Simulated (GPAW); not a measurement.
**MgTe (F-43m): ε∞ against the local-field cutoff**

The size of the dielectric matrix of MgTe (F-43m) is raised step by step, on the same bands.

Cell: a, b, c = 4.571, 4.571, 4.571 Å (primitive vectors), 2 atoms.

Method: GPAW 26.7.0, PBE, RPA, k-mesh 9×9×9, Lorentzian half width 0.15 eV.

Launch of the response step: `OMP_NUM_THREADS=1 python df.py`. The series took 3.0 min in all, its band step included, on 1 thread of Arm Neoverse V2, with other jobs on the host.

```tsv
cutoff (eV)	time of the step (s)	ε∞
20	9	5.0689
40	9	4.9722
60	10	4.9428
100	16	4.9345
150	33	?
```

The number of plane waves grows as cutoff^(3/2); a common extrapolation takes the result as linear in its inverse.

Working, on the rows shown:

| x = cutoff^(−3/2) (eV^−3/2) | y = ε∞ |
| --- | --- |
| 0.0111803 | 5.0689 |
| 0.00395285 | 4.9722 |
| 0.00215166 | 4.9428 |
| 0.001 | 4.9345 |

Means: x̄ = 0.0045712, ȳ = 4.9796. Σ(x − x̄)(y − ȳ) = 0.0008449, Σ(x − x̄)² = 6.267e-05. Slope = 0.0008449 / 6.267e-05 = 13.48; intercept = ȳ − slope · x̄ = 4.918. The line misses the rows shown by at most 0.0042.

Q: Fill in the last column of the withheld row.

A: At x = 0.00054433 the line gives y = 4.9253. The run gave 4.9337, so the extrapolation is off by 0.0084, 6 % of the range in the table. Beyond its data the fit drifts from the curve.

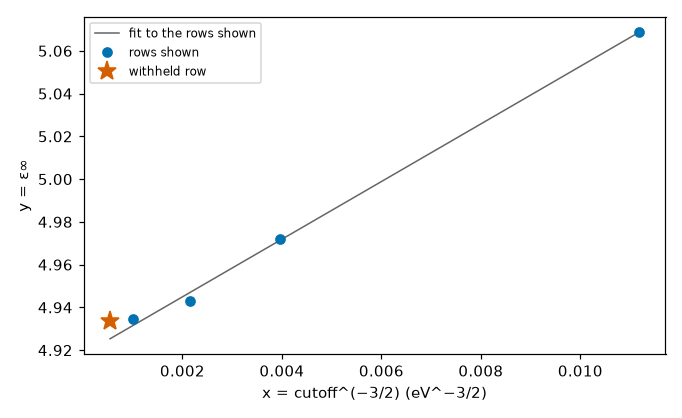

Refitted with all rows, the slope is 13.12 and the intercept 4.921. The line reaches 4.921 at infinite cutoff, 0.3 % from the last run, while the last two runs differ by 0.02 %. ε∞ moves in steps as shells of reciprocal vectors enter, so the limit is good only to about the larger of these. Excitons are left out; PBE gaps are as a rule too small. The values come from a sum over the points of one k-mesh and carry its error, which grows as the direct gap shrinks. Spin-orbit coupling is left out.

[Logs are printed without paths, hosts, clocks, repeated set-up lines and the standing remarks that a program may print on its own settings, such as how far it seeks lower states.]
